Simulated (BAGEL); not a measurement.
**CCl3F (trichlorofluoromethane): HF/3-21G (density fitting with cc-pvqz-jkfit)**

Aim: the vertical singlet–triplet gap of CCl3F (trichlorofluoromethane) at HF/3-21G (density fitting with cc-pvqz-jkfit), from 2 runs. 

Program for the calculation: BAGEL 1.2.2.

1 further run of the same task is left out (set aside as unsound or not needed).

**What was measured.**

From NIST CCCBDB, for the gas: dipole moment 0.45 D.

The runs below are set against these values where they give the same quantity.

### 1 The molecule

The species is CCl3F (5 atoms), meant as a singlet with charge 0. SMILES: `FC(Cl)(Cl)Cl`. The coordinates come from a PBE0-D4/def2-TZVP relaxation.

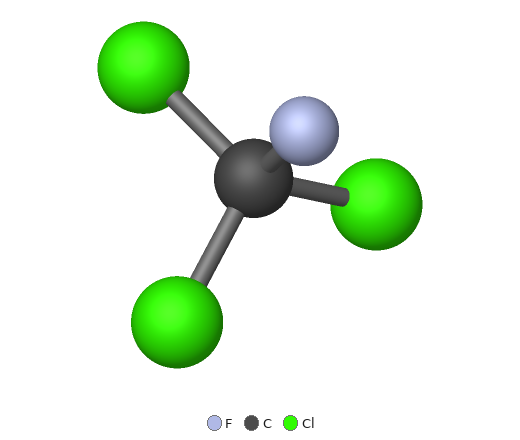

The structure, seen from a chosen angle (fluorine light blue, carbon dark grey, chlorine green).

### 2 The energy at HF/3-21G (density fitting with cc-pvqz-jkfit)

The input, hf.json:

```json
{ "bagel" : [

{
  "title" : "molecule",
  "basis" : "3-21g",
  "df_basis" : "cc-pvqz-jkfit",
  "angstrom" : "true",
  "geometry" : [
    { "atom" : "F", "xyz" : [       0.911880,      -0.820730,       0.677360 ] },
    { "atom" : "C", "xyz" : [       0.044670,      -0.040210,       0.033190 ] },
    { "atom" : "Cl", "xyz" : [      -1.384510,       0.157610,       1.040990 ] },
    { "atom" : "Cl", "xyz" : [      -0.379970,      -0.814480,      -1.489160 ] },
    { "atom" : "Cl", "xyz" : [       0.807920,       1.517810,      -0.262390 ] }
  ]
},

{ "title" : "hf" },

{ "title" : "print", "file" : "orbitals.molden", "orbitals" : "true" }

]}
```

Started as:

```console
$ BAGEL_NUM_THREADS=1 BAGEL hf.json > hf.out
```

Output:

```text
* using 1 threads per process

  ===============================================================
  ===============================================================

  *** Geometry ***

  { "atom" : "F", "xyz" : [      1.723203,     -1.550955,      1.280025 ] },
  { "atom" : "C", "xyz" : [      0.084414,     -0.075986,      0.062720 ] },
  { "atom" : "Cl", "xyz" : [     -2.616345,      0.297840,      1.967186 ] },
  { "atom" : "Cl", "xyz" : [     -0.718039,     -1.539144,     -2.814105 ] },
  { "atom" : "Cl", "xyz" : [      1.526748,      2.868245,     -0.495845 ] },

  Number of auxiliary basis functions:      656

  Since a DF basis is specified, we compute 2- and 3-index integrals:
    o Being stored without compression. Storage requirement is 0.017 GB

  Number of basis functions:       57
  Number of electrons      :       66

    * METHOD: MOLECULE                             0.31

  *** RHF ***

  === Nuclear Repulsion ===
   368.4609487492

      * DIIS with orbital gradients will be used.

  === RHF iteration (3-21g) ===
      0      -1508.16025235          0.02619109           0.10
      1      -1508.28776282          0.01884081           0.09
      2      -1508.37293001          0.00096197           0.09
      3      -1508.37397713          0.00017457           0.09
      4      -1508.37401056          0.00003877           0.09
      5      -1508.37401185          0.00001314           0.09
      6      -1508.37401192          0.00000311           0.09
      7      -1508.37401193          0.00000105           0.09
      8      -1508.37401193          0.00000025           0.09
      9      -1508.37401193          0.00000007           0.09
     10      -1508.37401193          0.00000003           0.09
     11      -1508.37401193          0.00000001           0.09
    * SCF iteration converged.

    * Permanent dipole moment:
           (    0.150461,    -0.135415,     0.111740) a.u.

    * METHOD: HF                                   1.26

    * METHOD: PRINT                                0.01

  ===============================================================
```

Run time: 1.8 s. Hardware: 1 thread of Arm Neoverse V2, shared host; peak memory 0.11 GiB.

### 3 The triplet

The input, hf.json:

```json
{ "bagel": [

{
  "title": "molecule",
  "basis": "3-21g",
  "df_basis": "cc-pvqz-jkfit",
  "angstrom": true,
  "geometry": [
    { "atom": "F", "xyz": [       0.911880,      -0.820730,       0.677360 ] },
    { "atom": "C", "xyz": [       0.044670,      -0.040210,       0.033190 ] },
    { "atom": "Cl", "xyz": [      -1.384510,       0.157610,       1.040990 ] },
    { "atom": "Cl", "xyz": [      -0.379970,      -0.814480,      -1.489160 ] },
    { "atom": "Cl", "xyz": [       0.807920,       1.517810,      -0.262390 ] }
  ]
},

{
  "title": "uhf",
  "nopen": 2
},

{
  "title": "print",
  "file": "orbitals.molden",
  "orbitals": true
}

]}
```

Started as:

```console
$ BAGEL_NUM_THREADS=1 BAGEL hf.json > hf.out
```

Output:

```text
* using 1 threads per process

  ===============================================================
  ===============================================================

  *** Geometry ***

  { "atom" : "F", "xyz" : [      1.723203,     -1.550955,      1.280025 ] },
  { "atom" : "C", "xyz" : [      0.084414,     -0.075986,      0.062720 ] },
  { "atom" : "Cl", "xyz" : [     -2.616345,      0.297840,      1.967186 ] },
  { "atom" : "Cl", "xyz" : [     -0.718039,     -1.539144,     -2.814105 ] },
  { "atom" : "Cl", "xyz" : [      1.526748,      2.868245,     -0.495845 ] },

  Number of auxiliary basis functions:      656

  Since a DF basis is specified, we compute 2- and 3-index integrals:
    o Being stored without compression. Storage requirement is 0.017 GB

  Number of basis functions:       57
  Number of electrons      :       66

    * METHOD: MOLECULE                             0.31

  *** Open-shell HF ***

  === Nuclear Repulsion ===
   368.4609487492

      * DIIS with orbital gradients will be used.

  === UHF iteration (3-21g) ===
      0      -1507.97288136          0.03779331           0.19
      1      -1508.06134760          0.02468001           0.19
      2      -1508.08991624          0.01449831           0.19
      3      -1508.10346016          0.00094512           0.18
      4      -1508.10448897          0.00050109           0.17
      5      -1508.10480192          0.00013939           0.17
      6      -1508.10485697          0.00002973           0.17
      7      -1508.10486082          0.00000922           0.17
      8      -1508.10486147          0.00000286           0.17
      9      -1508.10486157          0.00000216           0.18
     10      -1508.10486160          0.00000243           0.17
     11      -1508.10486159          0.00000200           0.18
     12      -1508.10486158          0.00000089           0.18
     13      -1508.10486159          0.00000024           0.19
     14      -1508.10486159          0.00000008           0.19
     15      -1508.10486159          0.00000004           0.19
     16      -1508.10486159          0.00000002           0.18
     17      -1508.10486159          0.00000002           0.18
     18      -1508.10486159          0.00000002           0.18
     19      -1508.10486159          0.00000002           0.19
     20      -1508.10486159          0.00000001           0.18
     21      -1508.10486159          0.00000001           0.19
     22      -1508.10486159          0.00000001           0.19
     23      -1508.10486159          0.00000001           0.18
     24      -1508.10486159          0.00000001           0.17
    * SCF iteration converged.

    * S^2 (UHF) is 2.0246

    * Permanent dipole moment:
           (    0.051729,    -0.046604,     0.038415) a.u.

    * METHOD: UHF                                  4.70

    * METHOD: PRINT                                0.01

  ===============================================================
```

Wall time 5.4 s (1 thread of Arm Neoverse V2, shared host); peak memory 0.11 GiB.

### 4 Outcome

Level: HF/3-21G (density fitting with cc-pvqz-jkfit).

| quantity | value |
| --- | --- |
| singlet: total energy | -1508.37401 Eh |
| singlet: dipole moment | 0.59 D |
| singlet: HOMO energy | -13.01 eV |
| singlet: LUMO energy | 2.57 eV |
| singlet: HOMO–LUMO gap | 15.58 eV |
| triplet: total energy | -1508.10486 Eh |
| triplet: dipole moment | 0.20 D |
| triplet: ⟨S²⟩ | 2.025 |
| vertical energy of the triplet above the singlet | 7.324 eV |

**Reading.** At this shape the triplet lies 7.32 eV (707 kJ/mol) above the singlet. At HF/3-21G: The measured dipole moment is 0.45 D (NIST CCCBDB); the computed value is 0.14 D (31 %) too high.
